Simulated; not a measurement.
# How the atoms sit in LaNi₂Ge₂

LaNi₂Ge₂, tetragonal, space group I4/mmm (No. 139), a = 4.120 Å and c = 9.676 Å. The picture shows the structure after relaxing cell and atoms with LDA.

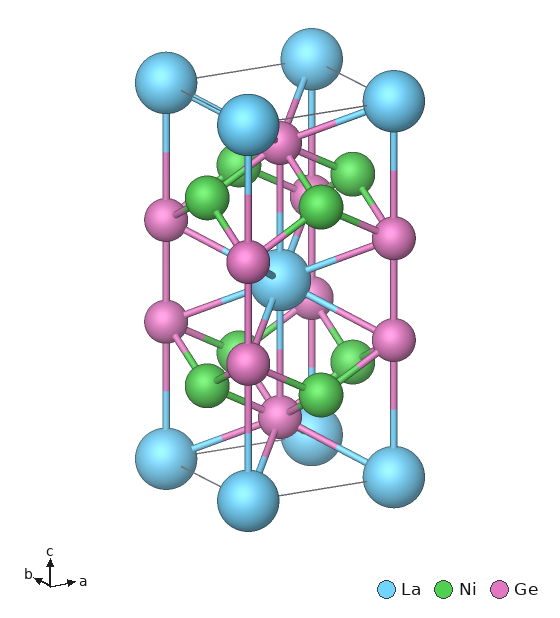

An atom on a face belongs half to this cell, one on an edge a quarter and one at a corner an eighth, since the neighbouring cells share it. That gives:

| element | place | drawn | share of each | atoms |
| --- | --- | --- | --- | --- |
| La | at a corner | 8 | 1/8 | 1 |
| La | inside | 1 | 1 | 1 |
| Ni | on a face | 8 | 1/2 | 4 |
| Ge | on an edge | 8 | 1/4 | 2 |
| Ge | inside | 2 | 1 | 2 |

So the cell holds 2 La, 4 Ni and 4 Ge, which is two formula units of LaNi₂Ge₂.

Its volume is 164.26 Å³ and the atoms in it weigh 803.10 u, so the density is 803.10 × 1.6605 / 164.26 = 8.12 g/cm³.

Run time: 5 min on 4 threads of Arm Neoverse V2, shared host (cell relaxation, LDA, spin-orbit, LaNi2Ge2, 5 atoms, k-mesh 10×10×10, cutoff 420 eV).
